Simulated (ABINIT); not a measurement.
BaS (Fm-3m), treated twice.

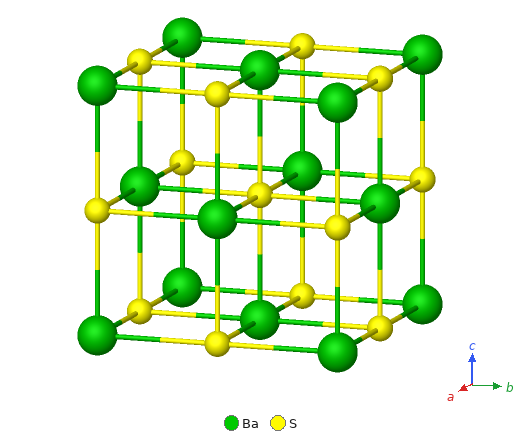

The structure (barium green, sulfur yellow). Some periodic images of atoms are drawn too.

Symmetry: Fm-3m, No. 225, cubic system. Conventional cell: a = 6.387 Å, b = 6.387 Å, c = 6.387 Å, α = 90.00°, β = 90.00°, γ = 90.00°. Nearest to Ba lie 6 S at 3.19 Å. Nearest to S lie 6 Ba at 3.19 Å. Farther neighbours and most contacts between anions are not listed.

```
Ba S
1.0
     0.00000    3.19375    3.19375
     3.19375    0.00000    3.19375
     3.19375    3.19375    0.00000
Ba S
1 1
Cartesian
  0.0000 0.0000 0.0000
  3.1937 3.1937 3.1937
```

The cell and positions come from the Crystallography Open Database and are kept as given unless a step says otherwise. Spin-orbit coupling is left out unless a run names it.

The first (ABINIT, G0W0 on PBE, norm-conserving files, 4×4×4 mesh, 558 bands, screening to 304.8 eV, Godby-Needs plasmon pole) moved the gap on the mesh from 2.15 eV to 3.62 eV.

**Question.** What gap does the second give (ABINIT, G0W0 on PBE, norm-conserving files, 4×4×4 mesh, 558 bands, screening to 304.8 eV, analytic continuation)?

3.58 eV, that is −0.03 eV from the first. These two treatments agree here; that need not hold for other pole counts or grids.

In the G0W0 run levels were corrected at 2 k points alone, so a gap called «on the mesh» is the least over those, and an edge elsewhere would be missed.

The many-body steps are scalar-relativistic: spin-orbit coupling is not in them.

Measured cost of this study's runs, whether or not they are used above (ABINIT, PBE, BaS, 2 atoms, k-mesh 4×4×4, cutoff 20 Ha), all on 4 MPI ranks of Intel Xeon 6975P-C (Granite Rapids), shared host:

| run | bands | screening cutoff | frequencies | wall time |
| --- | --- | --- | --- | --- |
| states at fixed density | 566 | – | – | 9.1 s |
| screening | 558 | 11.2 Ha | plasmon pole | 3 min |
| G0W0 self-energy | 558 | 11.2 Ha | plasmon pole | 9.1 min |
| screening | 558 | 11.2 Ha | – | 29 min |
| G0W0 self-energy | 558 | 11.2 Ha | – | 3 min |

Each time is that of one step. Some steps read the files of earlier runs, which need not all be listed here.

[Paths, hosts, dates, memory and timing lines, banners, echoed tables and standing remarks are left out of the program output.]

[Logs are printed without paths, hosts, clocks, repeated set-up lines and the standing remarks that a program may print on its own settings, such as how far it seeks lower states.]

[Runs of the session that timed out or met a known fault of the program may be left out.]

[Hosts, paths, dates, database ids (printed as entryN), source tags and the programs' standing remarks are cut or masked in the printed files.]

[G0W0 gaps are taken among the corrected bands and points alone; a level outside them can change the order at an edge.]

[Where the unnamed code stands beside ABINIT at settings called matched, ABINIT's density can come from a denser mesh and the files from another edition; pairs whose starting gaps differed by over 0.03 eV were left out, so agreement reads better than it is.]
